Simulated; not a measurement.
# LaSi2Ir2: from the listed structure to its properties, part 3 of 3

This session takes LaSi2Ir2 and sets out to find the equilibrium cell and compute bands, density of states and charges.

DFT PBEsol, scalar-relativistic, plane waves, PAW. The steps go on from the part before.

### Step 4. Bands, states and charges

Contents of input.yaml:

```yaml
crystal:
  lattice:
    - [-2.0492261189, 2.0492261189, 5.1313000716]
    - [2.0492261189, -2.0492261189, 5.1313000716]
    - [2.0492261189, 2.0492261189, -5.1313000716]
  atoms:
    - { symbol: La, position: [0.0, 0.0, 0.0] }
    - { symbol: Si, position: [0.3731040426, 0.3731040426, 0.0] }
    - { symbol: Si, position: [0.6268959574, 0.6268959574, 0.0] }
    - { symbol: Ir, position: [0.75, 0.25, 0.5] }
    - { symbol: Ir, position: [0.25, 0.75, 0.5] }
basis:
  ecutwfc: 420
kpoints:
  mp_grid: { grid: [12, 12, 12] }
  band_path:
    path:
      - [[0.0, 0.0, 0.0], [0.0, 0.0, 0.5], [0.25, 0.25, 0.25], [0.0, 0.5, 0.0], [0.0, 0.0, 0.0], [0.5, 0.5, -0.5], [0.28987172, 0.71012828, -0.28987172]]
      - [[-0.28987172, 0.28987172, 0.28987172], [0.0, 0.0, 0.0]]
      - [[0.0, 0.0, 0.5], [-0.07974344, 0.07974344, 0.5]]
      - [[0.5, 0.5, -0.07974344], [0.5, 0.5, -0.5]]
    npoints: 14
hamiltonian:
  xc: pbesol
scf:
  occupations: { method: gaussian, width: 0.1 }
  n_extra_bands: 12
output:
  forces: true
  stress: true
  eigenvalues: true
  populations: true
  dos: { projected: true, de: 0.02, nscf_kmesh: { grid: [18, 18, 18] } }
  bader: true
  write_density: true
  write_potential: true
  elf: true
  volumetric_format: npy
```

Launch:

```sh
dft run input.yaml --threads 2 --pin off --max-ram 5120MiB --backend cpu --events-out ev --progress --plain --runs-dir out
```

Standard output:

```text
Warning: RAYON_NUM_THREADS=2 ignored (pool sized by the plan → 2); use --threads N
La: projections on atomic orbitals take those of the free atom [Kr 4d10] 4f0 5s2 5p6 5d1 6s2, of charge +0.00 (hamiltonian.pseudopotentials.projection_atoms); the dataset's partial waves leave at most 1.9e-5 of an orbital's norm unspanned inside its sphere
scf.n_extra_bands = 12 over 27 filled bands (N_el = 53.0): the run solves 39 bands
Engine: dft, x86_64-unknown-linux-gnu
Pseudopotentials: kind: paw
Pseudopotential: La, paw, valence charge 11, recommended cutoff 420 eV (normal), La.paw
Pseudopotential: Si, paw, valence charge 4, recommended cutoff 420 eV (normal), Si.paw
Pseudopotential: Ir, paw, valence charge 17, recommended cutoff 420 eV (normal), Ir.paw
Functional definition: PBEsol
  exchange = pbesol_x
  correlation = pbesol_c
Crystal: 5 atoms, lattice volume = 86.192 Å³
Basis set: ecut = 420 eV, 1677 PW (Γ), exchange–correlation on 80×80×80 points (8 copies of the dense FFT grid, shifted against one another)
Bands: 39, of which v1, the nominal top of the filled ones, is band 27 counted from 1 (26 counted from 0)
Symmetry: 16 space group operations
Space group: I4/mmm (ITA 139), of the structure as read, at distance tolerance 4.4e-5 Å
k-points: 163 of 1728
Non-local potential: La, projectors of the file, l = 0: 3, l = 1: 2, l = 2: 2, l = 3: 3
Non-local potential: Si, projectors of the file, l = 0: 2, l = 1: 2, l = 2: 2
Non-local potential: Ir, projectors of the file, l = 0: 3, l = 1: 2, l = 2: 2, l = 3: 1
PAW form: soft (Blöchl's): semilocal exchange-correlation on the pseudo side does not see the compensation charge
PAW frozen core: La, regenerated for the run's functional, and the local potential with it (the file was generated under x = pbe(κ = 0.804, μ = 0.2195149727645171), c = pbe(β = 0.06672455060314922))
PAW frozen core: Si, regenerated for the run's functional, and the local potential with it (the file was generated under x = pbe(κ = 0.804, μ = 0.2195149727645171), c = pbe(β = 0.06672455060314922))
PAW frozen core: Ir, regenerated for the run's functional, and the local potential with it (the file was generated under x = pbe(κ = 0.804, μ = 0.2195149727645171), c = pbe(β = 0.06672455060314922))
PAW one-centre angular grid: La, 590 points (default); XC on 64 Gauss nodes
PAW one-centre angular grid: Si, 110 points (default); XC on 64 Gauss nodes
PAW one-centre angular grid: Ir, 590 points (default); XC on 64 Gauss nodes
Initial density: superposition of atomic densities (neutral atoms: chi_scale 0, normalization atom), corrected by the library's trained network
Initial wavefunctions: pseudopotential atomic-orbital guess
Functional: x = pbesol(κ = 0.804, μ = 0.12345679012345678), c = pbesol(β = 0.046)
SCF iter   1: F=—  HF=-31007.693829 eV  |F-HF|=—  |Δ(HF+E_count)|=         —  Δρ=3.14e-3  dr2=8.83e-3  ethr=1.77e-3  ⟨swp⟩=5.6  Hψ=25666  notcnv=0
preconditioner: auto → Kerker (q_TF=auto, 2.516 Å⁻¹)  [metal: Δε(μ)=0.006 eV  Ē_g=8.949 eV  σ=0.100 eV  W_gap=0.03  n_scr=32 (ndim 8)  ℏωp=23.7 eV  f_vac=0.000  D(μ)=1.93/eV (n_scr^D=10)]
SCF iter   2: F=—  HF=-31007.692462 eV  |F-HF|=—  |Δ(HF+E_count)|=   1.37e-3  Δρ=1.85e-3  dr2=3.45e-3  ethr=1.67e-5  ⟨swp⟩=2.0  Hψ=10138  notcnv=0
SCF iter   3: F=—  HF=-31007.691716 eV  |F-HF|=—  |Δ(HF+E_count)|=   7.46e-4  Δρ=2.51e-4  dr2=6.46e-5  ethr=6.51e-6  ⟨swp⟩=2.0  Hψ=8119  notcnv=0
SCF iter   4: F=—  HF=-31007.691698 eV  |F-HF|=—  |Δ(HF+E_count)|=   1.72e-5  Δρ=7.65e-5  dr2=7.61e-6  ethr=1.22e-7  ⟨swp⟩=2.0  Hψ=8420  notcnv=0
SCF iter   5: F=—  HF=-31007.691698 eV  |F-HF|=—  |Δ(HF+E_count)|=   5.15e-7  Δρ=2.46e-5  dr2=1.02e-6  ethr=1.44e-8  ⟨swp⟩=2.1  Hψ=8787  notcnv=0
SCF iter   6: F=-31007.691698 eV  HF=-31007.691698 eV  |F-HF|=3.54e-8  |Δ(HF+E_count)|=   1.14e-7  Δρ=4.53e-6  dr2=5.01e-8  ethr=1.89e-10  ⟨swp⟩=11.3  Hψ=43246  notcnv=0
SCF 1 converged in 6 iterations: F = -31007.691698 eV  dr2 = 5.01e-8
NSCF: frozen V_eff on 130 k-points
NSCF: frozen V_eff on 480 k-points
SCF converged after 6 iterations
Free energy (F): -31007.691698 eV
Harris-Foulkes:  -31007.691698 eV  (|F-HF|=3.54e-8)
Internal energy: -31007.681873 eV  (E = F + TS)
E sigma→0 (E₀):  -31007.686785 eV
Entropy (-TS):   -0.009825 eV (-1.965 meV/atom)
Fermi energy:    16.517592 eV
--- Per-component energies (eV) ---
  E_band       = -370.348126
  E_kinetic    = 1530.062015
  E_local      = -4275.438510  (includes V_loc(G=0)·N_el)
  E_nonlocal   = 299.140358
  E_hartree    = 1731.715883
  E_xc         = -786.222988
  E_vxc        = -847.538015  (∫ρ·V_xc dr)
  E_paw        = -24504.668248  (= ΣΔE_a)
  E_vpaw       = -540.014231  (= ΣTr[D̂ρ^β])
  E_aug_tail   = 0.000137  (compensation charges beyond the density's cutoff)
  E_ewald      = -5003.033719
  E_core_change = 0.763200  (= ΣΔE_core)
  E_smearing   = -0.009825  (= −TS)
  E_closure    = 0.000000  (closes the sum)
  Σ components = -31007.691698   (vs F -31007.691698, Δ=0.00e0)
--- Forces (eV/Å), atoms counted from 1 ---
  atom   1  La     0.00000000     0.00000000     0.00000000
  atom   2  Si    -0.00000000    -0.00000000    -0.00192807
  atom   3  Si    -0.00000000     0.00000000     0.00192807
  atom   4  Ir     0.00000000     0.00000000     0.00000000
  atom   5  Ir     0.00000000     0.00000000     0.00000000
  max |Σ_I F_I| component: 1.39e-17 eV/Å
--- Stress (GPa, compression-positive) ---
       -0.001939       0.000000       0.000000
        0.000000      -0.001939       0.000000
        0.000000       0.000000      -0.003352
  P = ⅓ Tr σ = -0.0024 GPa (-0.024 kbar)
--- Band table (eV; the first three rows and the last of 163) ---
  k-point 0: bands = ["-75.9055", "-75.8876", "-32.9493", "-32.9493", "-32.7512", "-32.7512", "-32.6822", "-32.6382", "-15.5514", "0.5230", "0.7134", "0.7134", "5.0972", "7.9084", "9.6613", "11.0586", "11.4653", "11.4653", "13.5640", "13.6487", "13.6487", "13.8836", "14.4464", "15.2682", "15.2682", "15.3050", "15.7211", "17.0383", "18.0222", "18.0222", "19.0540", "19.1006", "19.2104", "19.3884", "19.3884", "19.6711", "20.6439", "20.6439", "20.7223"]
  k-point 1: bands = ["-75.9049", "-75.8882", "-32.9510", "-32.9349", "-32.7664", "-32.7499", "-32.6807", "-32.6397", "-15.5474", "0.5302", "0.6584", "0.6877", "5.2803", "7.9615", "9.8107", "11.0255", "11.4534", "11.5705", "12.9841", "13.1822", "13.9855", "14.1893", "14.4325", "15.0063", "15.1313", "15.2788", "15.7514", "17.1780", "17.5408", "18.1715", "19.0709", "19.1252", "19.2264", "19.3643", "19.3847", "19.4715", "20.5398", "20.7363", "21.2072"]
  k-point 2: bands = ["-75.9032", "-75.8898", "-32.9556", "-32.8956", "-32.8077", "-32.7465", "-32.6765", "-32.6436", "-15.5364", "0.5333", "0.5493", "0.6184", "5.7641", "8.1017", "10.0538", "10.9216", "11.6449", "11.8710", "12.2403", "12.5084", "13.9506", "14.2956", "14.4246", "14.5803", "14.7133", "15.4096", "15.8592", "16.9126", "17.3865", "18.5017", "19.0983", "19.1958", "19.2488", "19.3004", "19.3443", "19.3555", "20.7182", "21.0308", "21.5051"]
  k-point 162: bands = ["-75.9055", "-75.8876", "-32.9493", "-32.9493", "-32.7512", "-32.7512", "-32.6825", "-32.6382", "-15.5461", "0.3129", "0.7312", "0.7312", "6.3424", "6.7194", "10.1790", "11.0840", "11.1243", "11.1243", "12.2002", "12.8433", "13.3770", "13.3770", "15.3963", "16.1704", "16.2250", "16.2250", "17.0381", "18.1193", "18.5992", "18.8052", "18.8326", "18.8326", "19.1679", "19.1920", "19.6159", "19.6159", "20.3047", "20.5745", "20.5745"]
--- Löwdin populations: 5 sites ---
  site symbol       q [e]
     0     La     11.0588
     1     Si      4.1025
     2     Si      4.1025
     3     Ir     16.6261
     4     Ir     16.6261
  spilling = 0.009132 (of n_electrons = 53.000000)
--- Bader charges: 5 sites ---
  site symbol  charge [e]  shift [e]
     0     La      1.4478     0.0000
     1     Si      0.6405     0.0180
     2     Si      0.6404     0.0180
     3     Ir     -1.3644     0.0180
     4     Ir     -1.3644     0.0180
  estimated error of the sums over rays = 1.1e-3 e
```

Wall time 5 min (2 threads of Intel Xeon at 2.50GHz (Skylake/Cascade Lake), shared host); peak memory 1.1 GiB.

Site by site:

| atom | Löwdin electrons | Bader charge (e) | Bader volume (Å³) |
| --- | --- | --- | --- |
| La1 | 11.06 | +1.45 | 19.8 |
| Si2 | 4.10 | +0.64 | 12.5 |
| Si3 | 4.10 | +0.64 | 12.5 |
| Ir4 | 16.63 | -1.36 | 20.8 |
| Ir5 | 16.63 | -1.36 | 20.8 |

The Löwdin counts miss 0.48 of the 53 electrons, which the atomic orbitals do not span, so they are no charges.

From bands.tsv, the levels nearest the Fermi level at the path's corners, in eV from the Fermi level:

| point | band 24 | band 25 | band 26 | band 27 | band 28 | band 29 | band 30 | band 31 |
| --- | --- | --- | --- | --- | --- | --- | --- | --- |
| Γ | -1.25 | -1.25 | -1.21 | -0.80 | 0.52 | 1.50 | 1.50 | 2.54 |
| X | -1.84 | -1.83 | -1.81 | -0.77 | 0.97 | 1.01 | 1.82 | 2.33 |
| P | -1.83 | -1.82 | -1.26 | -1.26 | 1.00 | 1.00 | 1.82 | 2.41 |
| N | -2.94 | -2.44 | -1.57 | -0.06 | 1.36 | 1.91 | 2.25 | 2.45 |
| Γ | -1.25 | -1.25 | -1.21 | -0.80 | 0.52 | 1.50 | 1.50 | 2.54 |
| M | -0.35 | -0.29 | -0.29 | 0.52 | 1.60 | 2.08 | 2.29 | 2.31 |
| S | -2.85 | -2.71 | -0.22 | 0.15 | 0.31 | 2.23 | 2.26 | 2.52 |
| S0 | -2.85 | -2.71 | -0.22 | 0.15 | 0.31 | 2.23 | 2.26 | 2.52 |
| Γ | -1.25 | -1.25 | -1.21 | -0.80 | 0.52 | 1.50 | 1.50 | 2.54 |
| X | -1.84 | -1.83 | -1.81 | -0.77 | 0.97 | 1.01 | 1.82 | 2.33 |
| R | -2.44 | -1.86 | -1.03 | -0.85 | 0.98 | 0.99 | 2.01 | 2.34 |
| G | -2.44 | -1.86 | -1.03 | -0.85 | 0.98 | 0.99 | 2.01 | 2.34 |
| M | -0.35 | -0.29 | -0.29 | 0.52 | 1.60 | 2.08 | 2.29 | 2.31 |

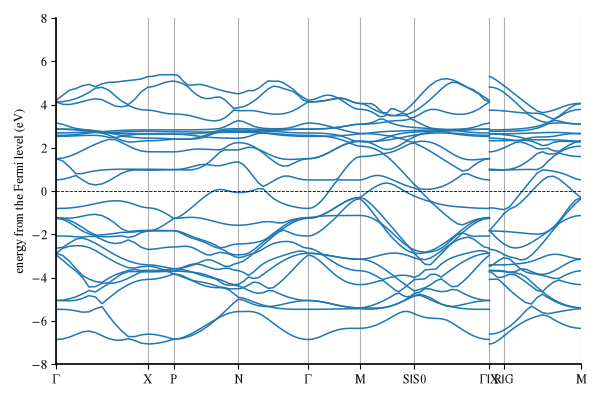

Bands along the path. Deeper bands lie below the window drawn.

States per cell in windows of 1 eV, from dos.tsv and pdos.tsv (zero at the Fermi level):

```csv
from,to,total,La 5d,La 4f,Si 3p,Ir 5d
-8,-7,0.02,0.00,0.00,0.00,0.00
-7,-6,1.69,0.10,0.01,0.53,0.69
-6,-5,3.06,0.14,0.01,0.86,1.68
-5,-4,5.36,0.33,0.03,1.20,3.42
-4,-3,4.84,0.31,0.03,0.94,3.20
-3,-2,5.11,0.27,0.05,0.57,3.90
-2,-1,3.04,0.41,0.04,0.50,1.81
-1,0,1.90,0.53,0.07,0.42,0.61
0,1,2.38,0.66,0.15,0.43,0.95
1,2,3.12,0.64,0.68,0.49,0.98
2,3,12.78,0.77,10.79,0.31,0.44
```

The solved bands begin to run out at 3.6 eV, so nothing above is shown.

A further 28 or so states lie below the table's range.

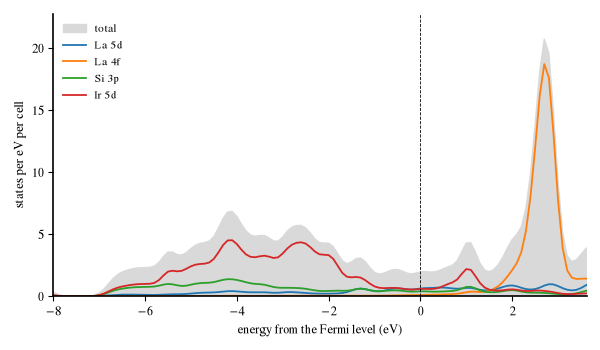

Total and projected density of states, smoothed over about 0.40 eV.

The maps below are laid out on this run's own conventional cell (a, b, c = 4.098, 4.098, 10.263 Å).

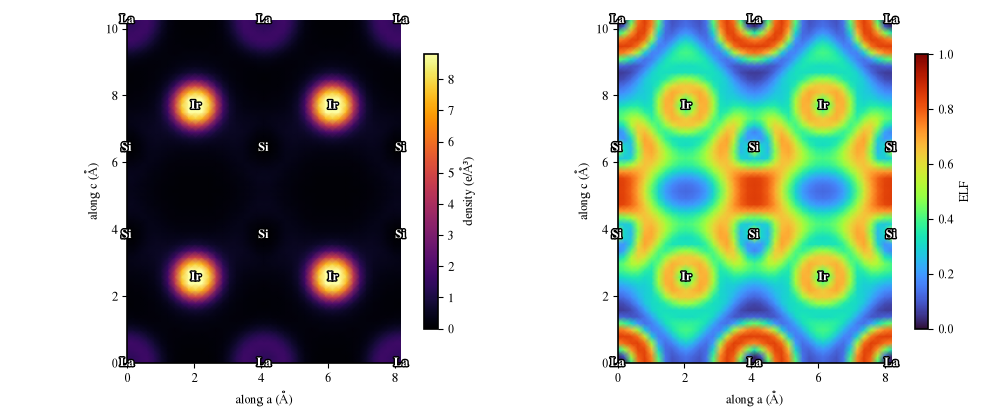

Density (left) and ELF (right) in a lattice plane of the grid's cell (edges 4.10 and 10.26 Å, at 0.000 of the third edge), which holds La and Si and Ir. Only atoms in the plane are labelled. Both are smooth fields of the valence electrons: close to the nuclei they are not physical.

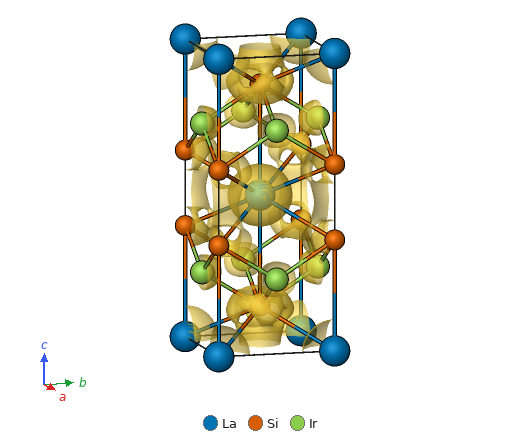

Surface of ELF = 0.64, drawn in one cell.

The highest ELF values outside the cores: 0.85 on the Si–Si line, 1.1 Å from Si; 0.70 on the Si–Ir line, 0.9 Å from Si; 0.70 beside Si, off the lines to its neighbours, 1.0 Å from Si.

### Step 5. Summary of results

The summary covers parts 1 to 3. Changes of volume or cell count from the first structure of part 1.

```
                   quantity                                                                       value
relaxed cell (conventional)  a = 4.098 Å, b = 4.098 Å, c = 10.263 Å, α = 90.00°, β = 90.00°, γ = 90.00°
       space group (0.01 Å)                                                            I4/mmm (No. 139)
                     volume                                                               17.24 Å³/atom
                        gap                                                                none (metal)
  states at the Fermi level                                                        2.35 per eV per cell
              Bader charges                                              La +1.45, Si +0.64, Ir -1.36 e
```

The volume hardly moved (+0.4 %). Against the measured lattice constant a of LaSi2Ir2, 4.1111 Å (300 K; powder; “Superconductivity in the YIr2Si2 and LaIr2Si2 Polymorphs”, 2012, arxiv:1205.6667), the calculated 4.098 Å is off by -0.3 %. Against the measured lattice constant c of LaSi2Ir2, 10.3001 Å (300 K; powder; “Superconductivity in the YIr2Si2 and LaIr2Si2 Polymorphs”, 2012, arxiv:1205.6667), the calculated 10.263 Å is off by -0.4 %. That is the cell relaxed with PBEsol, without thermal expansion or zero-point motion. There is no gap at this level. Of the projected weight within 0.25 eV of the Fermi level, the largest part is La 5d (34 %) and Ir 5d (32 %). Charge transfer between the atoms is strong (Bader charges up to 1.4 e). Spin-orbit coupling is left out, which matters for the bands of Ir, La.
